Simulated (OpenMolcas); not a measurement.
**Mn⁴⁺: multiconfigurational calculation**

- system: Mn⁴⁺, among 6 point charges of −2 e at 1.75 Å, trigonal antiprism (D3d), axial distortion 1.04, whose field is part of the energies.
- method: state-averaged CASSCF, active space 3 electrons in the shell 3d, basis ANO-RCC-VTZP, DKH2 scalar Hamiltonian, spin-orbit coupling by RASSI with atomic mean-field integrals (OpenMolcas)

## Output (extracts)
```
--- SEWARD ---
Basis set label: MN.ANO-RCC...6S5P3D2F1G.

      Electronic valence basis set:
      ------------------
      Associated Effective Charge  25.000000 au
      Associated Actual Charge     25.000000 au
      Nuclear Model: Point charge

      Shell  nPrim  nBasis  Cartesian Spherical Contaminant
         s      21       6        X
         p      15       5        X
         d      10       3                 X
         f       6       2                 X
         g       4       1                 X
                  Relativistic Douglas-Kroll-Hess integrals:
                    - DKH order of Hamiltonian: 2
                    - DKH order of Properties : 0
                  Atomic mean-field integrals
--- RASSCF ---
Wave function specifications:
      -----------------------------

      Number of closed shell electrons          18
      Number of electrons in active shells       3
      Max number of holes in RAS1 space          0
      Max nr of electrons in RAS3 space          0
      Number of inactive orbitals                9
      Number of active orbitals                  5
      Number of secondary orbitals              45
      Spin quantum number                      1.5
      State symmetry                             1
Orbital specifications:
      -----------------------

      Symmetry species                           1   2
                                                ag  au
      Frozen orbitals                            0   0
      Inactive orbitals                          3   6
      Active orbitals                            5   0
      RAS1 orbitals                              0   0
      RAS2 orbitals                              5   0
      RAS3 orbitals                              0   0
      Secondary orbitals                        22  23
      Deleted orbitals                           0   0
      Number of basis functions                 30  29
      Number of CSFs                            10
      Number of root(s) required                10
      Iter CI   SX   CI       RASSCF       Energy    max ROT     max BLB   max BLB  Level Ln srch  Step   QN
          iter iter root      energy       change     param      element    value   shift minimum  type update
 Nr of preliminary CI iterations:   1
      Total energies have been shifted. Add                -1000.00 au
        1   1   11    0  -167.64475359    0.00E+00   2.31E-01*   5  11 2 -5.96E-01*  0.01   0.00    SX    NO
        2   1   13    0  -168.02602213   -3.81E-01* -3.09E-02    6  12 2  2.25E-01*  0.33   0.00    SX    NO
        3   1   12    0  -168.04888089   -2.29E-02* -1.31E-02    5  11 2 -5.07E-02*  0.23   0.00    SX    NO
        4   1   11    0  -168.05077133   -1.89E-03* -4.67E-03    6  12 2  2.03E-02*  0.26   0.00    SX    NO
        5   1   10    0  -168.05098817   -2.17E-04*  2.02E-03    5  11 2 -6.22E-03*  0.25   0.75    QN   YES
        6   1    8    0  -168.05101561   -2.74E-05* -1.67E-03    6  10 1  2.31E-04*  0.25   0.99    QN   YES
        7   1    8    0  -168.05101552    9.50E-08*  1.38E-03    6  10 1 -2.59E-04*  0.25   0.46    SX   YES
        8   1    7    0  -168.05101579   -2.67E-07*  4.95E-04    6  10 1  1.45E-04*  0.25   0.65    QN   YES
        9   1    4    0  -168.05101590   -1.10E-07*  8.00E-07    6  12 2  2.25E-06   0.25   1.00    QN   YES
       10   1    2    0  -168.05101590   -2.50E-12  -1.48E-07    6  12 2  5.06E-07   0.25   2.50    QN   YES
      Convergence after 10 iterations
       11   1    2    0  -168.05101590   -9.09E-13  -1.48E-07    6  15 2  1.19E-07   0.25   2.50    QN   YES
      Natural orbitals and occupation numbers for root  1
      sym 1:   0.998033   0.001967   1.000000   0.001967   0.998033
      Natural orbitals and occupation numbers for root  2
      sym 1:   0.500002   0.499998   1.000000   0.500002   0.499998
      Natural orbitals and occupation numbers for root  3
      sym 1:   0.739607   1.000000   0.260393   0.260393   0.739607
::    RASSCF root number  1 Total energy:  -1168.10497817
::    RASSCF root number  2 Total energy:  -1168.08518119
::    RASSCF root number  3 Total energy:  -1168.08172025
::    RASSCF root number  4 Total energy:  -1168.08172023
::    RASSCF root number  5 Total energy:  -1168.06671953
::    RASSCF root number  6 Total energy:  -1168.06671952
::    RASSCF root number  7 Total energy:  -1168.06476165
::    RASSCF root number  8 Total energy:  -1167.99424048
::    RASSCF root number  9 Total energy:  -1167.98205901
::    RASSCF root number 10 Total energy:  -1167.98205893
--- RASSCF ---
Wave function specifications:
      -----------------------------

      Number of closed shell electrons          18
      Number of electrons in active shells       3
      Max number of holes in RAS1 space          0
      Max nr of electrons in RAS3 space          0
      Number of inactive orbitals                9
      Number of active orbitals                  5
      Number of secondary orbitals              45
      Spin quantum number                      0.5
      State symmetry                             1
Orbital specifications:
      -----------------------

      Symmetry species                           1   2
                                                ag  au
      Frozen orbitals                            0   0
      Inactive orbitals                          3   6
      Active orbitals                            5   0
      RAS1 orbitals                              0   0
      RAS2 orbitals                              5   0
      RAS3 orbitals                              0   0
      Secondary orbitals                        22  23
      Deleted orbitals                           0   0
      Number of basis functions                 30  29
      Number of CSFs                            40
      Number of root(s) required                40
      Iter CI   SX   CI       RASSCF       Energy    max ROT     max BLB   max BLB  Level Ln srch  Step   QN
          iter iter root      energy       change     param      element    value   shift minimum  type update
 Nr of preliminary CI iterations:   1
      Total energies have been shifted. Add                -1000.00 au
        1   1   11    0  -167.91809083    0.00E+00  -1.25E-02    8  16 1 -1.20E-02*  0.25   0.00    SX    NO
        2   1   11    0  -167.91886526   -7.74E-04* -1.80E-03    4  12 2 -1.13E-02*  0.23   0.00    SX    NO
        3   1   10    0  -167.91891447   -4.92E-05*  8.69E-04    4  12 2  1.84E-03*  0.24   0.00    SX    NO
        4   1   10    0  -167.91891910   -4.63E-06*  3.02E-04    4  12 2 -1.04E-03*  0.24   0.00    SX    NO
        5   1    9    0  -167.91891960   -5.09E-07*  2.09E-04    4  12 2  2.86E-04*  0.24   0.74    QN   YES
        6   1    7    0  -167.91891968   -7.62E-08* -1.06E-04    6  10 1  1.54E-05   0.24   0.96    QN   YES
        7   1    7    0  -167.91891968   -9.14E-10   4.29E-05    5  10 2 -2.42E-05   0.24   0.57    QN   YES
      Convergence after  7 iterations
        8   1    7    0  -167.91891968   -1.22E-09   4.29E-05    3  11 1  9.37E-07   0.24   0.57    QN   YES
      Natural orbitals and occupation numbers for root  1
      sym 1:   1.116415   0.121181   0.809587   0.085988   0.866829
      Natural orbitals and occupation numbers for root  2
      sym 1:   0.796269   0.084369   1.114446   0.123509   0.881407
      Natural orbitals and occupation numbers for root  3
      sym 1:   0.927739   0.131109   0.131109   0.882304   0.927739
::    RASSCF root number  1 Total energy:  -1168.00227000
::    RASSCF root number  2 Total energy:  -1168.00226999
::    RASSCF root number  3 Total energy:  -1167.99961319
::    RASSCF root number  4 Total energy:  -1167.99792653
::    RASSCF root number  5 Total energy:  -1167.99792653
::    RASSCF root number  6 Total energy:  -1167.99120155
::    RASSCF root number  7 Total energy:  -1167.98440052
::    RASSCF root number  8 Total energy:  -1167.98438078
::    RASSCF root number  9 Total energy:  -1167.98438077
::    RASSCF root number 10 Total energy:  -1167.96893332
::    RASSCF root number 11 Total energy:  -1167.96893331
::    RASSCF root number 12 Total energy:  -1167.96665399
::    RASSCF root number 13 Total energy:  -1167.96636309
::    RASSCF root number 14 Total energy:  -1167.96636309
::    RASSCF root number 15 Total energy:  -1167.96404235
::    RASSCF root number 16 Total energy:  -1167.95586076
::    RASSCF root number 17 Total energy:  -1167.95586074
::    RASSCF root number 18 Total energy:  -1167.94966857
::    RASSCF root number 19 Total energy:  -1167.94945200
::    RASSCF root number 20 Total energy:  -1167.94945199
::    RASSCF root number 21 Total energy:  -1167.94712234
::    RASSCF root number 22 Total energy:  -1167.94260157
::    RASSCF root number 23 Total energy:  -1167.94260153
::    RASSCF root number 24 Total energy:  -1167.93637002
::    RASSCF root number 25 Total energy:  -1167.93636999
::    RASSCF root number 26 Total energy:  -1167.93455815
::    RASSCF root number 27 Total energy:  -1167.92355549
::    RASSCF root number 28 Total energy:  -1167.92355547
::    RASSCF root number 29 Total energy:  -1167.87166114
::    RASSCF root number 30 Total energy:  -1167.86898233
--- RASSI ---
SPIN-FREE ENERGIES:
  (Shifted by EMIN (a.u.) =      -1168.1049781723)

 SF State       Relative EMIN(au)   Rel lowest level(eV)    D:o, cm**(-1)      L_eff

     1             0.0000000000        0.0000000000              0.0000         3.0
     2             0.0197969807        0.5387032893           4344.9350         3.0
     3             0.0232579182        0.6328801943           5104.5230         3.0
     4             0.0232579412        0.6328808206           5104.5281         3.0
     5             0.0382586439        1.0410707360           8396.8018         3.0
     6             0.0382586566        1.0410710833           8396.8046         3.0
     7             0.0402165182        1.0943472096           8826.5055         3.0
    11             0.1027081757        2.7948318387          22541.8390         4.0
    12             0.1027081806        2.7948319731          22541.8401         4.0
    13             0.1053649778        2.8671271080          23124.9397         4.1
    14             0.1070516433        2.9130236129          23495.1199         4.0
    15             0.1070516445        2.9130236467          23495.1202         4.0
     8             0.1107376967        3.0133262368          24304.1152         1.0
    16             0.1137766252        3.0960196951          24971.0829         4.0
    17             0.1205776501        3.2810850084          26463.7353         4.0
    18             0.1205973932        3.2816222456          26468.0684         3.8
    19             0.1205974049        3.2816225656          26468.0710         3.8
     9             0.1229191649        3.3448008740          26977.6384         1.1
    10             0.1229192391        3.3448028923          26977.6547         1.1
    20             0.1360448566        3.7019691405          29858.3948         3.8
    21             0.1360448625        3.7019692994          29858.3960         3.8
    22             0.1383241822        3.7639927489          30358.6489         4.5
    23             0.1386150814        3.7719085185          30422.4939         4.5
    24             0.1386150861        3.7719086469          30422.4949         4.5
    25             0.1409358195        3.8350590194          30931.8370         4.1
    26             0.1491174151        4.0576915786          32727.4897         3.9
    27             0.1491174336        4.0576920827          32727.4938         3.9
    28             0.1553096071        4.2261897060          34086.5188         4.8
    29             0.1555261721        4.2320827414          34134.0493         3.6
    30             0.1555261774        4.2320828837          34134.0504         3.6
    31             0.1578558353        4.2954761064          34645.3513         2.9
    32             0.1623766042        4.4184924932          35637.5453         4.4
    33             0.1623766391        4.4184934445          35637.5530         4.4
    34             0.1686081553        4.5880616384          37005.2127         3.5
    35             0.1686081819        4.5880623613          37005.2186         3.5
    36             0.1704200235        4.6373650833          37402.8718         2.9
    37             0.1814226810        4.9367626464          39817.6760         3.5
    38             0.1814226990        4.9367631372          39817.6800         3.5
    39             0.2333170321        6.3488798770          51207.1696         3.0
    40             0.2359958393        6.4217739359          51795.0998         3.0
Eigenvalues of complex Hamiltonian:
   -----------------------------------
  (Shifted by EMIN (a.u.) =      -1168.1049781723)

 SO State       Relative EMIN(au)   Rel lowest level(eV)    D:o, cm**(-1)     J-value

     1            -0.0003927665        0.0000000000              0.0000         2.4
     2            -0.0003927665        0.0000000000              0.0000         2.4
     3            -0.0003186165        0.0020177241             16.2740         2.6
     4            -0.0003186165        0.0020177241             16.2740         2.6
     5             0.0195544504        0.5427914220           4377.9081         1.9
     6             0.0195544504        0.5427914220           4377.9081         1.9
     7             0.0196578972        0.5456063549           4400.6120         1.6
     8             0.0196578972        0.5456063549           4400.6120         1.6
     9             0.0227869315        0.6307517149           5087.3557         3.0
    10             0.0227869315        0.6307517149           5087.3557         3.0
    11             0.0228276992        0.6318610607           5096.3031         3.0
    12             0.0228276992        0.6318610607           5096.3031         3.0
    13             0.0230857097        0.6388818835           5152.9299         3.1
    14             0.0230857097        0.6388818835           5152.9299         3.1
    15             0.0234093059        0.6476873852           5223.9511         2.9
    16             0.0234093059        0.6476873852           5223.9511         2.9
    17             0.0370908549        1.0199812978           8226.7040         2.8
    18             0.0370908549        1.0199812978           8226.7040         2.8
    19             0.0376170239        1.0342990859           8342.1847         2.8
    20             0.0376170239        1.0342990859           8342.1847         2.8
    21             0.0379173065        1.0424701921           8408.0891         2.4
    22             0.0379173065        1.0424701921           8408.0891         2.4
    23             0.0393889169        1.0825147512           8731.0703         2.9
    24             0.0393889169        1.0825147512           8731.0703         2.9
    25             0.0408265270        1.1216341147           9046.5892         3.1
    26             0.0408265270        1.1216341147           9046.5892         3.1
    27             0.0415403826        1.1410591164           9203.2624         3.6
    28             0.0415403826        1.1410591164           9203.2624         3.6
    29             0.1019084275        2.7837573027          22452.5168         3.4
    30             0.1019084275        2.7837573027          22452.5168         3.4
    31             0.1026740106        2.8045898794          22620.5429         3.2
    32             0.1026740106        2.8045898794          22620.5429         3.2
    33             0.1052787048        2.8754672203          23192.2072         3.7
    34             0.1052787048        2.8754672203          23192.2072         3.7
    35             0.1068108027        2.9171577272          23528.4638         3.2
    36             0.1068108027        2.9171577272          23528.4638         3.2
    37             0.1070314176        2.9231609650          23576.8832         3.4
    38             0.1070314176        2.9231609650          23576.8832         3.4
    39             0.1105231386        3.0181755343          24343.2274         1.8
    40             0.1105231386        3.0181755343          24343.2274         1.8
    41             0.1105320194        3.0184171914          24345.1765         1.5
Weights of the five most important spin-orbit-free states for each spin-orbit state.

 SO State  Total energy (au)           Spin-free states, spin, and weights
 -------------------------------------------------------------------------------------------------------
    1        -0.000393       1 1.5  0.9840    2 1.5  0.0111    3 1.5  0.0022    4 1.5  0.0022   18 0.5  0.0002
    2        -0.000393       1 1.5  0.9840    2 1.5  0.0111    3 1.5  0.0022    4 1.5  0.0022   18 0.5  0.0002
    3        -0.000319       1 1.5  0.9883    4 1.5  0.0050    3 1.5  0.0050    2 1.5  0.0012   17 0.5  0.0002
    4        -0.000319       1 1.5  0.9883    4 1.5  0.0050    3 1.5  0.0050    2 1.5  0.0012   17 0.5  0.0002
    5         0.019554       2 1.5  0.9627    3 1.5  0.0153    4 1.5  0.0153    6 1.5  0.0020    5 1.5  0.0020
    6         0.019554       2 1.5  0.9627    3 1.5  0.0153    4 1.5  0.0153    6 1.5  0.0020    5 1.5  0.0020
    7         0.019658       2 1.5  0.9702    1 1.5  0.0119    7 1.5  0.0096    3 1.5  0.0020    4 1.5  0.0020
    8         0.019658       2 1.5  0.9702    1 1.5  0.0119    7 1.5  0.0096    3 1.5  0.0020    4 1.5  0.0020
    9         0.022787       3 1.5  0.4816    4 1.5  0.4815    6 1.5  0.0098    5 1.5  0.0098    1 1.5  0.0089
   10         0.022787       3 1.5  0.4816    4 1.5  0.4815    6 1.5  0.0098    5 1.5  0.0098    1 1.5  0.0089
   11         0.022828       4 1.5  0.4807    3 1.5  0.4807    2 1.5  0.0243    5 1.5  0.0067    6 1.5  0.0067
   12         0.022828       4 1.5  0.4807    3 1.5  0.4807    2 1.5  0.0243    5 1.5  0.0067    6 1.5  0.0067
```

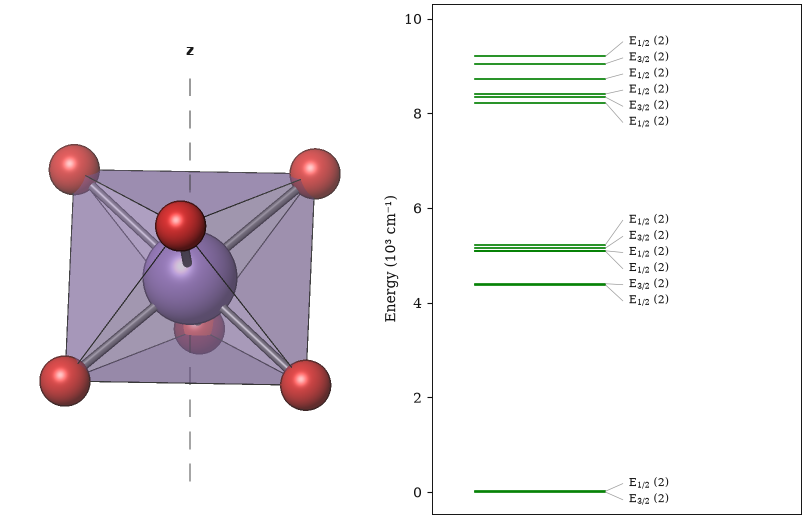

**Figure 1.** Mn⁴⁺ (3d³) among 6 point charges of −2 e at 1.75 Å, arranged as: trigonal antiprism (D3d), axial distortion 1.04, with its levels. Labels give the representation in O, Td, D4 or D3 as the site allows (double group for half-integer spin) where it could be assigned and, in brackets, the degeneracy; spin-free states, where drawn, share the zero of the spin-orbit levels. The ground level is E₃/₂, a Kramers doublet, 100 % from states of spin multiplicity 4. Its principal g values are 0.00, 0.00 and 5.09, easy-axis. The next level lies at 16 cm⁻¹ (E₁/₂).

## The input
```
&GATEWAY
Coord
1

Mn 0.0 0.0 0.0
Basis=ANO-RCC-VTZP
Group=XYZ
NoMove
AngMom=0.0 0.0 0.0
AMFI
XField
3 Angstrom 0
0.000000 1.466425 0.955038 -2.000000
1.269961 -0.733213 0.955038 -2.000000
1.269961 0.733213 -0.955038 -2.000000
&SEWARD
&RASSCF
FileOrb=start.orb
Symmetry=1
Spin=4
nActEl=3 0 0
Inactive=3 6
Ras2=5 0
CIRoot=10 10 1
SDav=10
CIMx=300
Iter=120 100
PrWF=0.3
OrbListing=Nothing
MaxOrb=0
>>> COPY $Project.JobIph JOB001
&RASSCF
FileOrb=start.orb
Symmetry=1
Spin=2
nActEl=3 0 0
Inactive=3 6
Ras2=5 0
CIRoot=40 40 1
SDav=40
CIMx=300
Iter=120 100
PrWF=0.3
OrbListing=Nothing
MaxOrb=0
>>> COPY $Project.JobIph JOB002
&RASSI
NrOfJobIphs=2 10 40
1 2 3 4 5 6 7 8 9 10
1 2 3 4 5 6 7 8 9 10 11 12 13 14 15 16 17 18 19 20 21 22 23 24 25 26 27
28 29 30 31 32 33 34 35 36 37 38 39 40
IphNames
JOB001
JOB002
EJob
SpinOrbit
DIPRint=1.0
SOCoupling=1000.0
Subsets=2
Property=9
'ANGMOM' 1 'ANGMOM' 2 'ANGMOM' 3 'MLTPL  1' 1 'MLTPL  1' 2 'MLTPL  1' 3
'AMFI' 1 'AMFI' 2 'AMFI' 3
SOProperty=3
'ANGMOM' 1 'ANGMOM' 2 'ANGMOM' 3
```

The file start.orb holds starting orbitals from an earlier step. A driver script formed the levels outside the program, from RASSI's spin-orbit matrix and the active-space energies, averaged over the components of each term or state.

Launched with:
```bash
OMP_NUM_THREADS=1 MOLCAS_MEM=1689 MOLCAS_PROJECT=a pymolcas a.inp > a.log  # once for each step of the input, in one work folder
```

## Key numbers

| quantity | value |
| --- | --- |
| outcome | converged |
| energy of the lowest spin-free term | −1168.10498 hartree |
| energy of the lowest spin-orbit level | −1168.10537 hartree |
| largest spread among components of a term | 0.0 cm⁻¹ |
| hardware | 1 thread of Arm Neoverse V2, 24 GiB of memory available, shared host |
| wall time | 9.3 s |

## Remarks

Without dynamic correlation the splittings between terms come out too large, often by 20 to 50 %. Caveats: point charges lack covalency, field too small at true ligand charges.
